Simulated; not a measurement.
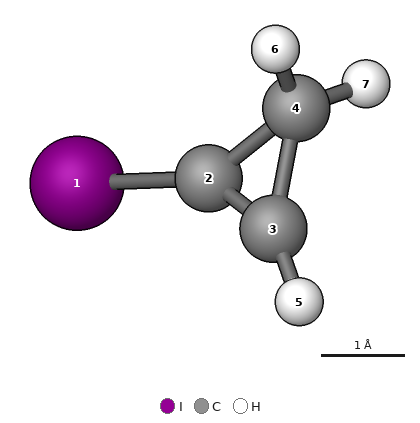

Figure 1. The structure as given in the input (ball-and-stick view, seen at a tilt; atoms are numbered from 1 in the order of the input).

Run report: C₃H₃I, molecular dynamics

The run: molecular dynamics of C₃H₃I, SMILES IC1=CC1. Method and program: RKS revPBE/def2-SVP.

The geometry comes from this level: PBE0-D4/def2-TZVP. Figures and captions count atoms from 1; the log counts them from 0 in places.

Log
```
Functional definition: revPBE
  name "revPBE"
  cite "Zhang & Yang, Phys. Rev. Lett. 80, 890 (1998) doi:10.1103/PhysRevLett.80.890"
  cite "Perdew, Burke & Ernzerhof, Phys. Rev. Lett. 77, 3865 (1996) doi:10.1103/PhysRevLett.77.3865"
  parameter kappa = 1.245
  parameter beta = 0.06672455060314922
  exchange = pbe_x(kappa = kappa, mu = beta*pi^2/3)
  correlation = pbe_c(beta = beta)
964 factors; their error is unknown
mean field evaluation 1: about -11244.1950 eV, gradient 6.4e1 eV
mean field evaluation 2: about -11192.9556 eV, gradient 1.4e2 eV
mean field evaluation 4: about -11253.5298 eV, gradient 3.2e1 eV
mean field evaluation 8: about -11256.0404 eV, gradient 5.5e-2 eV
mean field evaluation 16: about -11255.9995 eV, gradient 2.5e-5 eV
mean field -11255.99950584 eV, -413.6503522490 hartree, gradient 2.5e-5 eV, S^2 0.000000; 0 other end points of the search recorded, 0 dependent functions left out
the calculation of the forces begins
reference -11255.99954207 eV, -413.6503535806 hartree; 23, 23 occupied and 60, 60 virtual orbitals, 964 factors
md step     0: t =     0.00 fs  T =  1500.0 K  F+E_penalty+E_count = -11255.99950584 eV  E_kin = 0.969450 eV  conserved = -11255.03005584 eV  (27 SCF iters)
these checks for a lower state are left out or cut short: starts, cluster_reference, orbital_swaps, neighbouring_geometries, increment
964 factors; their error is unknown
mean field -11256.01588473 eV, -413.6509541622 hartree, gradient 2.1e-5 eV, S^2 0.000000; 0 other end points of the search recorded, 0 dependent functions left out
[... from here on the field's lines of each further geometry are left out, up to the last ...]
md step     1: t =     0.50 fs  T =  1525.0 K  F+E_penalty+E_count = -11256.01588473 eV  E_kin = 0.985626 eV  conserved = -11255.03025855 eV  (31 SCF iters)
md step     2: t =     1.00 fs  T =  1481.3 K  F+E_penalty+E_count = -11255.98709099 eV  E_kin = 0.957378 eV  conserved = -11255.02971212 eV  (31 SCF iters)
md step     3: t =     1.50 fs  T =  1380.2 K  F+E_penalty+E_count = -11255.92075009 eV  E_kin = 0.891991 eV  conserved = -11255.02875834 eV  (32 SCF iters)
md step     4: t =     2.00 fs  T =  1243.2 K  F+E_penalty+E_count = -11255.83120152 eV  E_kin = 0.803491 eV  conserved = -11255.02771327 eV  (31 SCF iters)
md step     5: t =     2.50 fs  T =  1095.2 K  F+E_penalty+E_count = -11255.73461997 eV  E_kin = 0.707843 eV  conserved = -11255.02679001 eV  (32 SCF iters)
md step     6: t =     3.00 fs  T =   958.5 K  F+E_penalty+E_count = -11255.64556585 eV  E_kin = 0.619495 eV  conserved = -11255.02610071 eV  (32 SCF iters)
md step     7: t =     3.50 fs  T =   850.1 K  F+E_penalty+E_count = -11255.57504379 eV  E_kin = 0.549408 eV  conserved = -11255.02569193 eV  (31 SCF iters)
md step     8: t =     4.00 fs  T =   780.0 K  F+E_penalty+E_count = -11255.52961425 eV  E_kin = 0.504127 eV  conserved = -11255.02557809 eV  (31 SCF iters)
md step     9: t =     4.50 fs  T =   751.1 K  F+E_penalty+E_count = -11255.51107691 eV  E_kin = 0.485449 eV  conserved = -11255.02576304 eV  (32 SCF iters)
md step    10: t =     5.00 fs  T =   758.7 K  F+E_penalty+E_count = -11255.51641808 eV  E_kin = 0.490366 eV  conserved = -11255.02624298 eV  (32 SCF iters)
md step    11: t =     5.50 fs  T =   791.0 K  F+E_penalty+E_count = -11255.53796890 eV  E_kin = 0.511236 eV  conserved = -11255.02699322 eV  (31 SCF iters)
md step    12: t =     6.00 fs  T =   829.9 K  F+E_penalty+E_count = -11255.56398575 eV  E_kin = 0.536395 eV  conserved = -11255.02793621 eV  (32 SCF iters)
md step    13: t =     6.50 fs  T =   853.6 K  F+E_penalty+E_count = -11255.58013140 eV  E_kin = 0.551683 eV  conserved = -11255.02889458 eV  (31 SCF iters)
md step    14: t =     7.00 fs  T =   840.9 K  F+E_penalty+E_count = -11255.57249448 eV  E_kin = 0.543497 eV  conserved = -11255.02955779 eV  (31 SCF iters)
md step    15: t =     7.50 fs  T =   779.3 K  F+E_penalty+E_count = -11255.53250910 eV  E_kin = 0.503667 eV  conserved = -11255.02952151 eV  (32 SCF iters)
md step    16: t =     8.00 fs  T =   673.4 K  F+E_penalty+E_count = -11255.46293444 eV  E_kin = 0.435245 eV  conserved = -11255.02848765 eV  (32 SCF iters)
md step    17: t =     8.50 fs  T =   550.9 K  F+E_penalty+E_count = -11255.38174495 eV  E_kin = 0.356046 eV  conserved = -11255.02660879 eV  (51 SCF iters)
md step    18: t =     9.00 fs  T =   456.9 K  F+E_penalty+E_count = -11255.31898524 eV  E_kin = 0.295290 eV  conserved = -11255.02470705 eV  (32 SCF iters)
md step    19: t =     9.50 fs  T =   435.0 K  F+E_penalty+E_count = -11255.30398015 eV  E_kin = 0.281161 eV  conserved = -11255.02393058 eV  (32 SCF iters)
the calculation of the forces begins
reference -11255.34845427 eV, -413.6264265453 hartree; 23, 23 occupied and 60, 60 virtual orbitals, 964 factors
964 factors; their error is unknown
mean field evaluation 192: about -11179.7451 eV, gradient 1.5e2 eV
mean field -11255.34841789 eV, -413.6264252083 hartree, gradient 2.5e-5 eV, S^2 0.000000; 1 other end points of the search recorded, 0 dependent functions left out
the calculation of the forces begins
reference -11255.34845427 eV, -413.6264265453 hartree; 23, 23 occupied and 60, 60 virtual orbitals, 964 factors
md step    20: t =    10.00 fs  T =   502.5 K  F+E_penalty+E_count = -11255.34841789 eV  E_kin = 0.324771 eV  conserved = -11255.02487489 eV  (51 SCF iters)
```

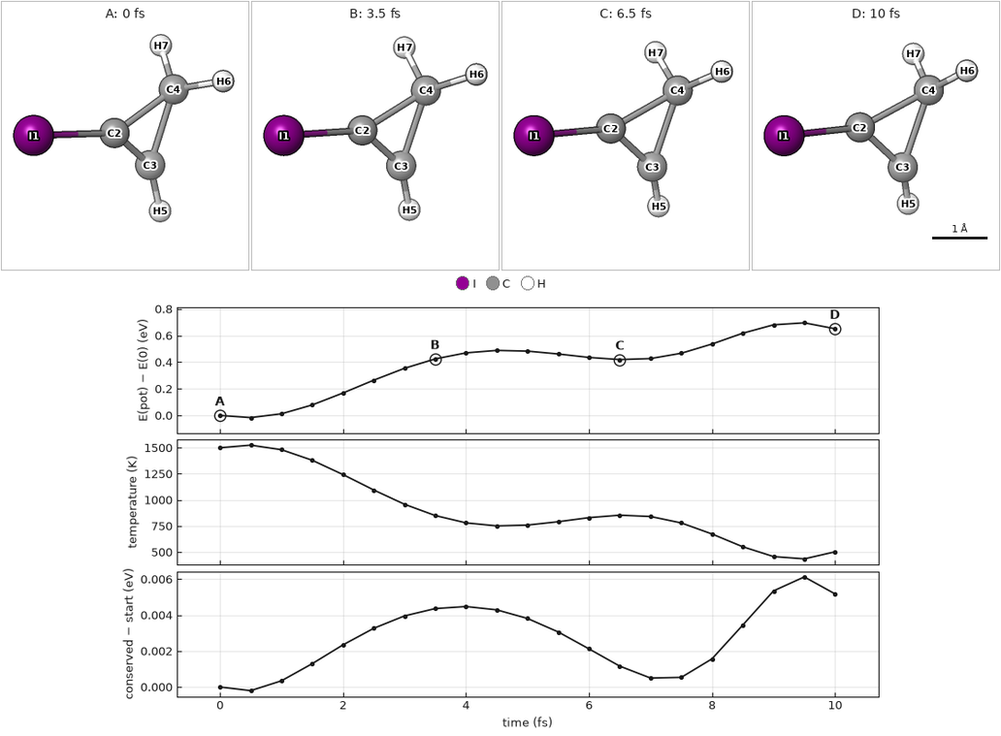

Figure 2. Frames of the molecular dynamics (ball-and-stick, seen at a tilt) above the curves, on which the letters mark them. The trajectory kept here has 21 frames over 10 fs. The temperature starts at 1500 K, ranges from 435 to 1525 K and averages 679 K over the second half. The potential energy ends 0.651 eV above its first value. The conserved quantity stays within 0.0063 eV. After an unweighted best fit of the last frame on the first, the root-mean-square displacement is 0.16 Å.

```
Total energy: -11255.34845427 eV, -413.6264265453 hartree
Atom 0 at    -1.989893    -1.910901     0.057476 Å, force    -0.256086    -0.222363    -0.318705 eV/Å
Atom 1 at    -0.411018    -0.606879    -0.121891 Å, force     2.036972     0.520507     1.992926 eV/Å
Atom 2 at     0.844251    -0.376033     0.326130 Å, force    -2.397858     0.306219    -1.181021 eV/Å
Atom 3 at     0.037196     0.856660    -0.152879 Å, force     0.432992    -3.803256    -0.744345 eV/Å
Atom 4 at     1.882658    -0.653761     0.346075 Å, force     0.679373    -0.344352     0.596778 eV/Å
Atom 5 at    -0.468681     1.593675     0.357438 Å, force    -0.996311     2.130884     2.315869 eV/Å
Atom 6 at     0.238067     1.080049    -1.143847 Å, force     0.500919     1.412362    -2.661503 eV/Å
Dipole moment:     0.079467     0.024217    -0.007663 e Å
```

Trajectory as extended XYZ (Å, eV, eV/Å), 14 of the 21 frames kept, from step=0 to step=20
```
7
Properties=species:S:1:pos:R:3:forces:R:3 step=0 time_fs=0.0 energy=-11255.99951 temperature=1500.0
I    -1.9833   -1.9057    0.0511   -0.6244  -0.5164  -0.0016
C    -0.4255   -0.6014    0.0511   -1.1759  -0.2698  -0.1807
C     0.8249   -0.3788    0.2595    1.2789   0.0707   0.2528
C     0.0022    0.7994   -0.2124   -0.0095   0.1093  -0.0296
H     1.8053   -0.7113    0.5511    0.6436  -0.1881   0.1838
H    -0.2651    1.5844    0.4955   -0.1683   0.5309   0.4169
H     0.1026    1.1454   -1.2415    0.0556   0.2634  -0.6415
7
Properties=species:S:1:pos:R:3:forces:R:3 step=2 time_fs=1.0 energy=-11255.98709 temperature=1481.3
I    -1.9838   -1.9061    0.0518   -0.6234  -0.5136  -0.0486
C    -0.4270   -0.6023    0.0302   -0.7061  -0.2353   0.1426
C     0.8251   -0.3775    0.2662    1.5528  -0.1449   0.3774
C     0.0082    0.8022   -0.2011   -0.3897   1.1874  -0.6407
H     1.8374   -0.7090    0.5231   -0.0705   0.0017   0.0779
H    -0.3206    1.6264    0.5147    0.3644  -0.5385  -0.5705
H     0.1278    1.1073   -1.2841   -0.1274   0.2433   0.6619
7
Properties=species:S:1:pos:R:3:forces:R:3 step=3 time_fs=1.5 energy=-11255.92075 temperature=1380.2
I    -1.9840   -1.9063    0.0521   -0.6239  -0.5126  -0.0711
C    -0.4281   -0.6028    0.0198   -0.4246  -0.1936   0.3137
C     0.8257   -0.3768    0.2697    1.6231  -0.2476   0.3985
C     0.0111    0.8039   -0.1956   -0.5575   1.5208  -0.9497
H     1.8536   -0.7080    0.5095   -0.4121   0.0889   0.0436
H    -0.3473    1.6460    0.5228    0.6079  -0.9453  -0.9193
H     0.1400    1.0891   -1.3037   -0.2129   0.2895   1.1843
7
Properties=species:S:1:pos:R:3:forces:R:3 step=5 time_fs=2.5 energy=-11255.73462 temperature=1095.2
I    -1.9845   -1.9067    0.0528   -0.6247  -0.5104  -0.1132
C    -0.4303   -0.6040   -0.0009    0.2074  -0.0684   0.6673
C     0.8278   -0.3757    0.2768    1.5300  -0.4067   0.3408
C     0.0165    0.8082   -0.1853   -0.8200   1.7870  -1.4868
H     1.8823   -0.7051    0.4825   -0.9409   0.2130   0.0301
H    -0.3959    1.6778    0.5318    0.9983  -1.4789  -1.3294
H     0.1628    1.0551   -1.3336   -0.3500   0.4643   1.8912
7
Properties=species:S:1:pos:R:3:forces:R:3 step=6 time_fs=3.0 energy=-11255.64557 temperature=958.5
I    -1.9848   -1.9069    0.0531   -0.6241  -0.5085  -0.1323
C    -0.4314   -0.6046   -0.0110    0.5437   0.0087   0.8461
C     0.8293   -0.3753    0.2805    1.3555  -0.4569   0.2657
C     0.0190    0.8109   -0.1806   -0.9133   1.7594  -1.6990
H     1.8936   -0.7029    0.4692   -1.1033   0.2443   0.0497
H    -0.4169    1.6886    0.5317    1.1401  -1.6223  -1.4140
H     0.1730    1.0396   -1.3421   -0.3987   0.5752   2.0838
7
Properties=species:S:1:pos:R:3:forces:R:3 step=8 time_fs=4.0 energy=-11255.52961 temperature=780.0
I    -1.9854   -1.9074    0.0538   -0.6181  -0.5012  -0.1662
C    -0.4332   -0.6058   -0.0308    1.2138   0.1720   1.1962
C     0.8331   -0.3747    0.2880    0.7696  -0.4940   0.0456
C     0.0234    0.8173   -0.1721   -1.0250   1.4718  -1.9987
H     1.9080   -0.6969    0.4428   -1.2009   0.2427   0.1283
H    -0.4504    1.6985    0.5213    1.3141  -1.7012  -1.3907
H     0.1905    1.0130   -1.3439   -0.4536   0.8099   2.1856
7
Properties=species:S:1:pos:R:3:forces:R:3 step=9 time_fs=4.5 energy=-11255.51108 temperature=751.1
I    -1.9857   -1.9076    0.0541   -0.6114  -0.4950  -0.1810
C    -0.4337   -0.6063   -0.0403    1.5293   0.2502   1.3621
C     0.8353   -0.3745    0.2917    0.3753  -0.4804  -0.0887
C     0.0253    0.8210   -0.1685   -1.0409   1.2303  -2.0838
H     1.9109   -0.6930    0.4301   -1.1358   0.2111   0.1811
H    -0.4624    1.6974    0.5111    1.3417  -1.6408  -1.2907
H     0.1976    1.0024   -1.3370   -0.4581   0.9246   2.1010
7
Properties=species:S:1:pos:R:3:forces:R:3 step=11 time_fs=5.5 energy=-11255.53797 temperature=791.0
I    -1.9864   -1.9081    0.0548   -0.5876  -0.4747  -0.2066
C    -0.4339   -0.6073   -0.0585    2.0772   0.3843   1.6605
C     0.8398   -0.3745    0.2992   -0.5599  -0.3887  -0.3784
C     0.0285    0.8290   -0.1625   -0.9733   0.5459  -2.1105
H     1.9089   -0.6837    0.4060   -0.7923   0.0929   0.2984
H    -0.4771    1.6836    0.4818    1.2469  -1.2952  -0.9021
H     0.2086    0.9883   -1.3084   -0.4110   1.1355   1.6386
7
Properties=species:S:1:pos:R:3:forces:R:3 step=12 time_fs=6.0 energy=-11255.56399 temperature=829.9
I    -1.9867   -1.9084    0.0551   -0.5694  -0.4598  -0.2179
C    -0.4333   -0.6076   -0.0671    2.2942   0.4369   1.7870
C     0.8419   -0.3746    0.3028   -1.0702  -0.3124  -0.5234
C     0.0298    0.8332   -0.1602   -0.8766   0.0836  -2.0423
H     1.9048   -0.6787    0.3950   -0.5297   0.0115   0.3568
H    -0.4798    1.6718    0.4636    1.1043  -0.9887  -0.6001
H     0.2126    0.9852   -1.2879   -0.3527   1.2289   1.2399
7
Properties=species:S:1:pos:R:3:forces:R:3 step=14 time_fs=7.0 energy=-11255.57249 temperature=840.9
I    -1.9875   -1.9090    0.0557   -0.5185  -0.4194  -0.2393
C    -0.4309   -0.6081   -0.0832    2.5828   0.5125   1.9805
C     0.8454   -0.3750    0.3097   -2.0605  -0.1146  -0.7900
C     0.0319    0.8416   -0.1567   -0.5272  -1.1329  -1.7253
H     1.8935   -0.6688    0.3756    0.0938  -0.1717   0.4589
H    -0.4779    1.6420    0.4239    0.5798  -0.0646   0.2436
H     0.2182    0.9879   -1.2393   -0.1502   1.3907   0.0716
7
Properties=species:S:1:pos:R:3:forces:R:3 step=15 time_fs=7.5 energy=-11255.53251 temperature=779.3
I    -1.9879   -1.9093    0.0560   -0.4855  -0.3937  -0.2502
C    -0.4288   -0.6082   -0.0907    2.6449   0.5371   2.0434
C     0.8466   -0.3752    0.3130   -2.4745  -0.0058  -0.9033
C     0.0327    0.8455   -0.1554   -0.2782  -1.8734  -1.4868
H     1.8878   -0.6643    0.3675    0.3993  -0.2584   0.4987
H    -0.4745    1.6263    0.4043    0.2007   0.5348   0.7673
H     0.2204    0.9942   -1.2140   -0.0068   1.4594  -0.6690
7
Properties=species:S:1:pos:R:3:forces:R:3 step=17 time_fs=8.5 energy=-11255.38175 temperature=550.9
I    -1.9887   -1.9099    0.0566   -0.4052  -0.3323  -0.2744
C    -0.4232   -0.6080   -0.1044    2.5888   0.5619   2.0957
C     0.8474   -0.3757    0.3189   -2.9467   0.1860  -1.0755
C     0.0343    0.8520   -0.1539    0.2526  -3.3438  -0.9710
H     1.8799   -0.6574    0.3549    0.8266  -0.3776   0.5538
H    -0.4672    1.6003    0.3720   -0.6273   1.7457   1.8158
H     0.2250    1.0174   -1.1699    0.3112   1.5601  -2.1444
7
Properties=species:S:1:pos:R:3:forces:R:3 step=18 time_fs=9.0 energy=-11255.31898 temperature=456.9
I    -1.9891   -1.9102    0.0569   -0.3586  -0.2974  -0.2881
C    -0.4197   -0.6077   -0.1107    2.4672   0.5604   2.0849
C     0.8469   -0.3758    0.3215   -2.9406   0.2517  -1.1313
C     0.0352    0.8543   -0.1534    0.4386  -3.8451  -0.7823
H     1.8788   -0.6552    0.3506    0.8907  -0.3961   0.5714
H    -0.4654    1.5928    0.3618   -0.9354   2.1558   2.1920
H     0.2283    1.0346   -1.1547    0.4381   1.5707  -2.6467
7
Properties=species:S:1:pos:R:3:forces:R:3 step=20 time_fs=10.0 energy=-11255.34842 temperature=502.5
I    -1.9899   -1.9109    0.0575   -0.2561  -0.2224  -0.3187
C    -0.4110   -0.6069   -0.1219    2.0370   0.5205   1.9929
C     0.8443   -0.3760    0.3261   -2.3979   0.3062  -1.1810
C     0.0372    0.8567   -0.1529    0.4330  -3.8033  -0.7443
H     1.8827   -0.6538    0.3461    0.6794  -0.3444   0.5968
H    -0.4687    1.5937    0.3574   -0.9963   2.1309   2.3159
H     0.2381    1.0800   -1.1438    0.5009   1.4124  -2.6615
```

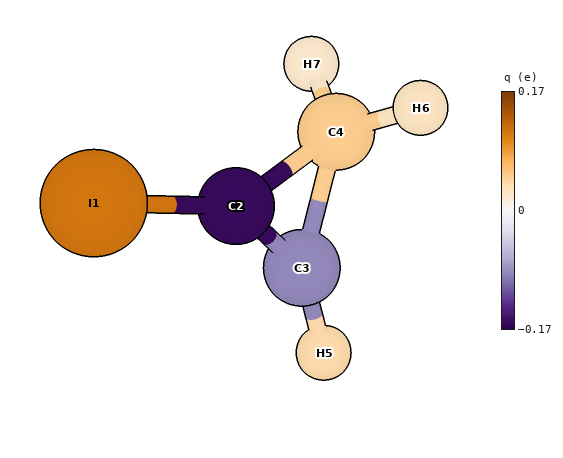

Figure 3. Mulliken charges, as the colour of each atom (ball-and-stick view, seen at a tilt; atoms are numbered from 1 in the order of the input). By element: I +0.11, C −0.16 to +0.05 and H +0.02 to +0.04 e.

The run was set up as follows.

Input
```yaml
crystal:
  periodic: [false, false, false]
  atoms:
    - {symbol: I, position_ang: [-1.983302, -1.905729, 0.051091]}
    - {symbol: C, position_ang: [-0.425476, -0.601352, 0.051122]}
    - {symbol: C, position_ang: [0.824864, -0.378848, 0.259516]}
    - {symbol: C, position_ang: [0.002179, 0.799426, -0.212409]}
    - {symbol: H, position_ang: [1.805319, -0.711303, 0.551055]}
    - {symbol: H, position_ang: [-0.265059, 1.584405, 0.495482]}
    - {symbol: H, position_ang: [0.102574, 1.145401, -1.241457]}
basis:
  gaussian: {orbitals: def2-SVP}
hamiltonian: {xc: {name: revPBE}}
md: {timestep: 0.5 fs, n_steps: 20, ensemble: nvt_nose_hoover, temperature: 1500, initial_velocities: maxwell_boltzmann, seed: 345}
```

Launched with:
```bash
dft run in.yaml --threads 2 --pin off --events-out ev --progress --plain --max-ram 4352MiB
```

Results in brief

```csv
quantity,value
outcome,finished
mean temperature over the second half,679 K
trajectory,"20 steps, 10 fs"
ensemble,nvt_nose_hoover
temperature in the input,1500 K
time step,0.5 fs
potential energy (last step),−11255.3485 eV
SCF solution under orbital rotations (last step),stable
largest force (length of the vector) (last step),3.900 eV/Å
dipole moment (last step),0.40 D
hardware,"2 threads of Arm Neoverse V1, 23 GiB of memory available, shared host"
wall time,29 s (CPU time 54 s)
peak memory,0.39 GiB
```

Remarks

So short a trajectory is not equilibrated. The temperature stays far from the 1500 K of the thermostat over the second half: the run isn't equilibrated.
